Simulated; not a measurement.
# Cl2F2SW: single points with varied inputs

Aim: run Cl2F2SW under a spread of inputs, and see what each costs and gives.

Program: an electronic-structure code, Gaussian basis. Level of theory: the settings change from run to run. These are calculated values, not measurements.

## (1) The relaxed structure

The structure was relaxed beforehand with PBE0-D4 in a triple-zeta def2 set. W takes a core potential in def2 sets; no spin-orbit term is included.

SMILES `[F][W]([F])(=[S])([Cl])[Cl]`, 6 atoms, charge 0, spin multiplicity 1.

Atoms are counted from 1 here; the program's logs count them from 0.

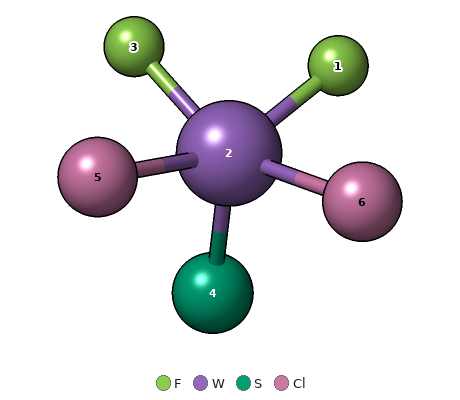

The structure; fluorine green, tungsten purple, sulfur teal, chlorine pink; atoms are numbered from 1 in the order of the file.

Geometry (Å):

```mol
Cl2F2SW
  3D, bonds by distance, orders not assigned

  6  5  0  0  0  0  0  0  0  0999 V2000
   -0.1088   -0.9790    1.6308 F   0  0
    0.0328   -0.0636    0.0226 W   0  0
    1.8313   -0.4890    0.1924 F   0  0
   -0.7233   -1.3519   -1.4361 S   0  0
    0.7420    1.7594   -1.1376 Cl  0  0
   -1.7740    1.1240    0.7278 Cl  0  0
  1  2  8  0
  2  3  8  0
  2  4  8  0
  2  5  8  0
  2  6  8  0
M  END
```

## (2) r2SCAN50/def2-mTZVP

Set apart from the defaults: charge +1, multiplicity 2, atoms shaken by 0.03 Å, finite nuclei, D4 dispersion.

Contents of in.yaml:

```yaml
crystal:
  periodic: [false, false, false]
  atoms:
    - {symbol: F, position_ang: [-0.129359, -1.004318, 1.661416]}
    - {symbol: W, position_ang: [0.054401, -0.094463, 0.010681]}
    - {symbol: F, position_ang: [1.765080, -0.483717, 0.174274]}
    - {symbol: S, position_ang: [-0.692760, -1.364890, -1.435857]}
    - {symbol: Cl, position_ang: [0.762069, 1.759024, -1.163306]}
    - {symbol: Cl, position_ang: [-1.744057, 1.127100, 0.699767]}
basis:
  gaussian: {orbitals: def2-mTZVP, nuclear_model: gaussian}
total_charge: 1
magnetization: {spin_polarized: true, initial_magnetization: 1}
hamiltonian: {xc: {name: r2SCAN50}, dispersion: d4}
output: {forces: true}
```

Run with:

```bash
dft run in.yaml --threads 4 --pin off --events-out ev --progress --plain --max-ram 10444MiB
```

The program printed (excerpt; [...] marks lines left out):

```text
Functional definition: r2SCAN50
  name "r2SCAN50"
  cite "Bursch, Neugebauer, Ehlert & Grimme, J. Chem. Phys. 156, 134105 (2022) doi:10.1063/5.0086040"
  cite "Furness, Kaplan, Ning, Perdew & Sun, J. Phys. Chem. Lett. 11, 8208 (2020) doi:10.1021/acs.jpclett.0c02405"
  cite "Furness, Kaplan, Ning, Perdew & Sun, J. Phys. Chem. Lett. 11, 9248 (2020) doi:10.1021/acs.jpclett.0c03077"
  parent r2scan
[...]
1264 factors; integrals over basis functions are off by at most 4.1e-4 eV
[...]
mean field -43127.60470056 eV, -1584.9102398052 hartree, gradient 6.9e-8 eV, S^2 0.831894; 6 other end points of the search recorded, 0 dependent functions left out
[...]
reference -43127.60470874 eV, -1584.9102401057 hartree; 41, 40 occupied and 99, 100 virtual orbitals, 1264 factors
Total energy: -43127.68530832 eV, -1584.9132020856 hartree
Atom 0 at    -0.129359    -1.004318     1.661416 Å, force     0.060391     1.060598    -1.930925 eV/Å
Atom 1 at     0.054401    -0.094463     0.010681 Å, force     0.086524     2.231242     3.618532 eV/Å
Atom 2 at     1.765080    -0.483717     0.174274 Å, force     1.500968    -0.522079     0.063916 eV/Å
Atom 3 at    -0.692760    -1.364890    -1.435857 Å, force    -1.221768    -1.678176    -1.991966 eV/Å
Atom 4 at     0.762069     1.759024    -1.163306 Å, force    -0.525589    -0.825470     0.509987 eV/Å
Atom 5 at    -1.744057     1.127100     0.699767 Å, force     0.099474    -0.266116    -0.269544 eV/Å
Dipole moment:    -0.493807    -0.020162    -0.600452 e Å
```

Run time: 22 s. Hardware: 4 threads of AMD EPYC 9R45, shared host; peak memory 0.73 GiB.

Largest force 4.252 eV/Å, ⟨S²⟩ 0.832.

## (3) r2SCAN0/def2-TZVPP

Contents of in.yaml:

```yaml
crystal:
  periodic: [false, false, false]
  atoms:
    - {symbol: F, position_ang: [-0.108820, -0.978954, 1.630805]}
    - {symbol: W, position_ang: [0.032831, -0.063617, 0.022621]}
    - {symbol: F, position_ang: [1.831272, -0.488963, 0.192444]}
    - {symbol: S, position_ang: [-0.723299, -1.351886, -1.436085]}
    - {symbol: Cl, position_ang: [0.741973, 1.759397, -1.137573]}
    - {symbol: Cl, position_ang: [-1.773968, 1.124024, 0.727788]}
basis:
  gaussian: {orbitals: def2-TZVPP}
hamiltonian: {xc: {name: r2SCAN0}}
```

Launched as before.

The program printed (excerpt; [...] marks lines left out):

```text
Functional definition: r2SCAN0
  name "r2SCAN0"
  cite "Bursch, Neugebauer, Ehlert & Grimme, J. Chem. Phys. 156, 134105 (2022) doi:10.1063/5.0086040"
  cite "Furness, Kaplan, Ning, Perdew & Sun, J. Phys. Chem. Lett. 11, 8208 (2020) doi:10.1021/acs.jpclett.0c02405"
  cite "Furness, Kaplan, Ning, Perdew & Sun, J. Phys. Chem. Lett. 11, 9248 (2020) doi:10.1021/acs.jpclett.0c03077"
  parent r2scan
[...]
1677 factors; their error is unknown
[...]
mean field -43144.50487263 eV, -1585.5313096734 hartree, gradient 3.3e-5 eV, S^2 0.000000; 0 other end points of the search recorded, 0 dependent functions left out
reference -43144.50488138 eV, -1585.5313099950 hartree; 41, 41 occupied and 203, 203 virtual orbitals, 1677 factors
Total energy: -43144.50488138 eV, -1585.5313099950 hartree
```

Wall time 2.9 s (4 threads of AMD EPYC 9R45, shared host); peak memory 0.77 GiB.

## (4) wPBEh/def2-SVPD

This run has charge -1, multiplicity 2, finite nuclei, the search for lower states set to full.

in.yaml: that of step 3 with these lines changed.

```diff
@@ -10,3 +10,6 @@
 basis:
-  gaussian: {orbitals: def2-TZVPP}
-hamiltonian: {xc: {name: r2SCAN0}}
+  gaussian: {orbitals: def2-SVPD, nuclear_model: gaussian}
+total_charge: -1
+magnetization: {spin_polarized: true, initial_magnetization: 1}
+hamiltonian: {xc: {name: wPBEh}}
+scf: {lower_state_search: full}
```

The command is unchanged.

The program printed (excerpt; [...] marks lines left out):

```text
Functional definition: wPBEh
  name "wPBEh"
  cite "Heyd, Scuseria & Ernzerhof, J. Chem. Phys. 118, 8207 (2003) doi:10.1063/1.1564060"
  cite "Krukau, Vydrov, Izmaylov & Scuseria, J. Chem. Phys. 125, 224106 (2006) doi:10.1063/1.2404663"
  cite "Heyd & Scuseria, J. Chem. Phys. 120, 7274 (2004) doi:10.1063/1.1668634"
  cite "Ernzerhof & Perdew, J. Chem. Phys. 109, 3313 (1998) doi:10.1063/1.476928"
  cite "Perdew, Burke & Ernzerhof, Phys. Rev. Lett. 77, 3865 (1996) doi:10.1103/PhysRevLett.77.3865"
  parent pbe
[...]
1497 factors; integrals over basis functions are off by at most 6.5e-4 eV
128 factors; integrals over basis functions are off by at most 1.3e-6 eV
[...]
mean field -43119.18531933 eV, -1584.6008332519 hartree, gradient 3.3e-5 eV, S^2 0.756932; 9 other end points of the search recorded, 0 dependent functions left out
reference -43119.18536809 eV, -1584.6008350439 hartree; 42, 41 occupied and 120, 121 virtual orbitals, 1497 factors
Total energy: -43119.18536809 eV, -1584.6008350439 hartree
```

Wall time 14 s (4 threads of AMD EPYC 9R45, shared host); peak memory 0.9 GiB.

⟨S²⟩ 0.757.

## (5) PBE-QIDH/def2-SVP

Options: density fitting with def2-universal-jkfit.

in.yaml: that of step 4 with these lines changed.

```diff
@@ -10,6 +10,3 @@
 basis:
-  gaussian: {orbitals: def2-SVPD, nuclear_model: gaussian}
-total_charge: -1
-magnetization: {spin_polarized: true, initial_magnetization: 1}
-hamiltonian: {xc: {name: wPBEh}}
-scf: {lower_state_search: full}
+  gaussian: {orbitals: def2-SVP, fitting: {mean_field: def2-universal-jkfit}}
+hamiltonian: {xc: {name: PBE-QIDH}}
```

The command is unchanged.

The program printed (excerpt; [...] marks lines left out):

```text
Functional definition: PBE-QIDH
  name "PBE-QIDH"
  cite "Brémond, Sancho-García, Pérez-Jiménez & Adamo, J. Chem. Phys. 141, 031101 (2014) doi:10.1063/1.4890314"
  cite "Perdew, Burke & Ernzerhof, Phys. Rev. Lett. 77, 3865 (1996) doi:10.1103/PhysRevLett.77.3865"
[...]
765 factors; integrals over basis functions are off by at most 8.5e-2 eV
[...]
mean field -43086.87528183 eV, -1583.4134612744 hartree, gradient 4.5e-6 eV, S^2 0.000000; 0 other end points of the search recorded, 0 dependent functions left out
17 core orbitals not correlated: weight in the atoms' cores, before any rotation towards them, 1.000 or more for the frozen orbitals, at most 0.000 for the correlated occupied ones
reference -43086.87530172 eV, -1583.4134620052 hartree; 24, 24 occupied and 73, 73 virtual orbitals, 765 factors
second order -36.55621840 eV of doubles, -0.00000000 eV of singles
Total energy: -43099.06070785 eV, -1583.8612674210 hartree
```

It took 1 s on 4 threads of AMD EPYC 9R45, shared host.

## (6) revPBE/def2-mTZVP

Options: atoms shaken by 0.15 Å, D3(BJ) with three-body dispersion, the search for lower states set to full.

Contents of in.yaml:

```yaml
crystal:
  periodic: [false, false, false]
  atoms:
    - {symbol: F, position_ang: [0.006825, -1.242363, 1.428746]}
    - {symbol: W, position_ang: [0.031061, -0.355396, 0.279903]}
    - {symbol: F, position_ang: [2.144346, -0.576651, 0.013559]}
    - {symbol: S, position_ang: [-0.710291, -1.154959, -1.437444]}
    - {symbol: Cl, position_ang: [0.503671, 1.762293, -1.136999]}
    - {symbol: Cl, position_ang: [-1.799276, 1.202737, 0.703429]}
basis:
  gaussian: {orbitals: def2-mTZVP}
hamiltonian: {xc: {name: revPBE}, dispersion: d3bjatm}
scf: {lower_state_search: full}
output: {forces: true}
```

Same command.

The program printed (excerpt; [...] marks lines left out):

```text
Functional definition: revPBE
  name "revPBE"
  cite "Zhang & Yang, Phys. Rev. Lett. 80, 890 (1998) doi:10.1103/PhysRevLett.80.890"
  cite "Perdew, Burke & Ernzerhof, Phys. Rev. Lett. 77, 3865 (1996) doi:10.1103/PhysRevLett.77.3865"
[...]
1312 factors; their error is unknown
[...]
mean field -43135.76717469 eV, -1585.2102051968 hartree, gradient 1.8e-5 eV, S^2 0.000000; 4 other end points of the search recorded, 0 dependent functions left out
[...]
reference -43135.76722753 eV, -1585.2102071385 hartree; 41, 41 occupied and 99, 99 virtual orbitals, 1312 factors
Total energy: -43136.30963360 eV, -1585.2301401940 hartree
Atom 0 at     0.006825    -1.242363     1.428746 Å, force    -0.768333   -23.114620    29.993862 eV/Å
Atom 1 at     0.031061    -0.355396     0.279903 Å, force     3.962640    27.854690   -30.010477 eV/Å
Atom 2 at     2.144346    -0.576651     0.013559 Å, force    -3.085259    -0.000926     0.822670 eV/Å
Atom 3 at    -0.710291    -1.154959    -1.437444 Å, force    -1.462866    -2.729919    -2.473070 eV/Å
Atom 4 at     0.503671     1.762293    -1.136999 Å, force     0.874711    -0.489369     0.703885 eV/Å
Atom 5 at    -1.799276     1.202737     0.703429 Å, force     0.479107    -1.519855     0.963131 eV/Å
Dipole moment:    -0.463966    -0.867278     0.572915 e Å
```

It took 2.5 s on 4 threads of AMD EPYC 9R45, shared host; peak memory 0.35 GiB.

Largest force 41.137 eV/Å, dipole 5.47 D.

## (7) B3LYP5/ANO-RCC-VTZP

This run has charge +1, multiplicity 2, restricted open-shell orbitals, a grid of angular degree 11.

Contents of in.yaml:

```yaml
crystal:
  periodic: [false, false, false]
  atoms:
    - {symbol: F, position_ang: [-0.108820, -0.978954, 1.630805]}
    - {symbol: W, position_ang: [0.032831, -0.063617, 0.022621]}
    - {symbol: F, position_ang: [1.831272, -0.488963, 0.192444]}
    - {symbol: S, position_ang: [-0.723299, -1.351886, -1.436085]}
    - {symbol: Cl, position_ang: [0.741973, 1.759397, -1.137573]}
    - {symbol: Cl, position_ang: [-1.773968, 1.124024, 0.727788]}
basis:
  gaussian: {orbitals: ANO-RCC-VTZP, final_grid: {core_spheres: 5, valence_spheres: 4, degree: 11}}
total_charge: 1
magnetization: {spin_polarized: false, initial_magnetization: 1}
hamiltonian: {xc: {name: B3LYP5}}
```

Launched as before.

The program printed (excerpt; [...] marks lines left out):

```text
Functional definition: B3LYP5
  name "B3LYP5"
  cite "Stephens, Devlin, Chabalowski & Frisch, J. Phys. Chem. 98, 11623 (1994) doi:10.1021/j100096a001"
  cite "Becke, Phys. Rev. A 38, 3098 (1988) doi:10.1103/PhysRevA.38.3098"
  cite "Lee, Yang & Parr, Phys. Rev. B 37, 785 (1988) doi:10.1103/PhysRevB.37.785"
  cite "Vosko, Wilk & Nusair, Can. J. Phys. 58, 1200 (1980) doi:10.1139/p80-159"
[...]
1984 factors; integrals over basis functions are off by at most 7.7e-4 eV
[...]
mean field -480761.43557902 eV, -17667.6568857240 hartree, gradient 7.3e-6 eV, S^2 0.750000; 10 other end points of the search recorded, 0 dependent functions left out
reference -480761.43590194 eV, -17667.6568975911 hartree; 71, 70 occupied and 195, 196 virtual orbitals, 1984 factors
Total energy: -480761.43590194 eV, -17667.6568975911 hartree
Relativity: scalar
```

It took 61 s on 4 threads of AMD EPYC 9R45, shared host; peak memory 2.7 GiB.

## (8) PBE/def2-TZVPP

Options: density fitting with def2-universal-jkfit, D3(BJ) dispersion.

in.yaml: that of step 7 with these lines changed.

```diff
@@ -10,5 +10,4 @@
 basis:
-  gaussian: {orbitals: ANO-RCC-VTZP, final_grid: {core_spheres: 5, valence_spheres: 4, degree: 11}}
-total_charge: 1
-magnetization: {spin_polarized: false, initial_magnetization: 1}
-hamiltonian: {xc: {name: B3LYP5}}
+  gaussian: {orbitals: def2-TZVPP, fitting: {mean_field: def2-universal-jkfit}}
+hamiltonian: {xc: {name: PBE}, dispersion: d3bj}
+output: {forces: true}
```

The command is unchanged.

The program printed (excerpt; [...] marks lines left out):

```text
Functional definition: PBE
  name "PBE"
  cite "Perdew, Burke & Ernzerhof, Phys. Rev. Lett. 77, 3865 (1996) doi:10.1103/PhysRevLett.77.3865"
  parent pbe
[...]
765 factors; integrals over basis functions are off by at most 1.6e0 eV
[...]
mean field -43132.70395810 eV, -1585.0976340634 hartree, gradient 1.6e-5 eV, S^2 0.000000; 0 other end points of the search recorded, 0 dependent functions left out
[...]
reference -43132.70399879 eV, -1585.0976355587 hartree; 41, 41 occupied and 203, 203 virtual orbitals, 765 factors
Total energy: -43132.94516214 eV, -1585.1064981484 hartree
Atom 0 at    -0.108820    -0.978954     1.630805 Å, force    -0.052991    -0.319212     0.536386 eV/Å
Atom 1 at     0.032831    -0.063617     0.022621 Å, force    -0.025186     0.535331     0.148299 eV/Å
Atom 2 at     1.831272    -0.488963     0.192444 Å, force     0.605647    -0.152928     0.048139 eV/Å
Atom 3 at    -0.723299    -1.351886    -1.436085 Å, force    -0.331705    -0.572687    -0.642454 eV/Å
Atom 4 at     0.741973     1.759397    -1.137573 Å, force     0.122330     0.310339    -0.208429 eV/Å
Atom 5 at    -1.773968     1.124024     0.727788 Å, force    -0.318094     0.199157     0.118059 eV/Å
Dipole moment:    -0.108498     0.003292    -0.145205 e Å
```

It took 1.1 s on 4 threads of AMD EPYC 9R45, shared host; peak memory 0.37 GiB.

Largest force 0.922 eV/Å, dipole 0.87 D.

## (9) wB97X/x2c-TZVPPall

Options: the search for lower states set to off.

in.yaml: that of step 8 with these lines changed.

```diff
@@ -10,4 +10,4 @@
 basis:
-  gaussian: {orbitals: def2-TZVPP, fitting: {mean_field: def2-universal-jkfit}}
-hamiltonian: {xc: {name: PBE}, dispersion: d3bj}
-output: {forces: true}
+  gaussian: {orbitals: x2c-TZVPPall}
+hamiltonian: {xc: {name: wB97X}}
+scf: {lower_state_search: off}
```

Same command.

The program printed (excerpt; [...] marks lines left out):

```text
Functional definition: wB97X
  name "wB97X"
  cite "Chai & Head-Gordon, J. Chem. Phys. 128, 084106 (2008) doi:10.1063/1.2834918"
  cite "Becke, J. Chem. Phys. 107, 8554 (1997) doi:10.1063/1.475007"
[...]
  # The coefficients of nought are those of the uniform gas.
[...]
      + exact_x_lr(omega)
[...]
      + integral(e_c_pw_opposite_spin*poly(b97_u_opposite, 1, cos1, cos2, cos3, cos4))
[...]
2114 factors; their error is unknown
269 factors; integrals over basis functions are off by at most 1.1e-4 eV
[...]
mean field -480803.28625760 eV, -17669.1948697942 hartree, gradient 7.0e-6 eV, S^2 0.000000; 0 other end points of the search recorded, 0 dependent functions left out
reference -480803.28620659 eV, -17669.1948679198 hartree; 71, 71 occupied and 214, 214 virtual orbitals, 2114 factors
Total energy: -480803.28620659 eV, -17669.1948679198 hartree
Relativity: scalar
Checks for a lower state left out: stability, starts, cluster_reference, orbital_swaps, neighbouring_geometries, increment
```

It took 4.9 s on 4 threads of AMD EPYC 9R45, shared host; peak memory 1.5 GiB.

## (10) All runs side by side

| level | charge | multiplicity | geometry | functions | energy (eV) | time |
| --- | --- | --- | --- | --- | --- | --- |
| r2SCAN50/def2-mTZVP | 1 | 2 | shaken | 140 | -43127.685 | 22 s |
| r2SCAN0/def2-TZVPP | 0 | 1 | relaxed | 244 | -43144.505 | 2.9 s |
| wPBEh/def2-SVPD | -1 | 2 | relaxed | 162 | -43119.185 | 14 s |
| PBE-QIDH/def2-SVP | 0 | 1 | relaxed | 114 | -43099.061 | 1 s |
| revPBE/def2-mTZVP | 0 | 1 | shaken | 140 | -43136.310 | 2.5 s |
| B3LYP5/ANO-RCC-VTZP | 1 | 2 | relaxed | 266 | -480761.436 | 61 s |
| PBE/def2-TZVPP | 0 | 1 | relaxed | 244 | -43132.945 | 1.1 s |
| wB97X/x2c-TZVPPall | 0 | 1 | relaxed | 285 | -480803.286 | 4.9 s |

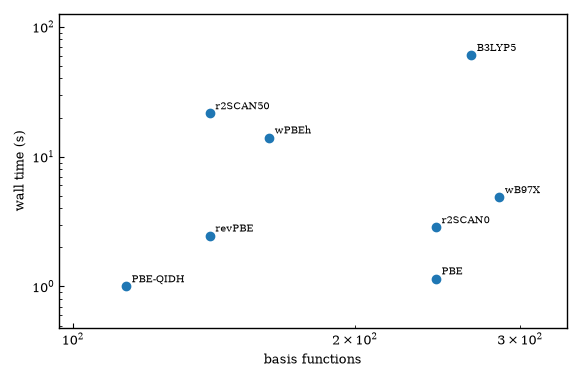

Wall time against the number of basis functions (shared host).

## (11) Summary of results

| quantity | value |
| --- | --- |
| runs | 8 |
| quickest | PBE-QIDH/def2-SVP, 1 s |
| slowest | B3LYP5/ANO-RCC-VTZP, 61 s |
| spread of total energies, same state and geometry | 437704.2 eV |

What this shows: Run time spans a factor of 61, from PBE-QIDH/def2-SVP to B3LYP5/ANO-RCC-VTZP. The jobs differ in tasks and options as well as level. The totals spread over 437704 eV; they can't be compared across methods or bases. Some of these runs are scalar-relativistic and others not, which shifts the totals of all-electron atoms past neon by several eV an atom and more; core potentials, where a basis has them, take the core out of the total altogether. At the PBE0-D4/def2-TZVP geometry and in the same state, the sound runs without point charges leave forces up to 0.92 eV/Å (PBE/def2-TZVPP), against 41.1 eV/Å where the atoms were moved.
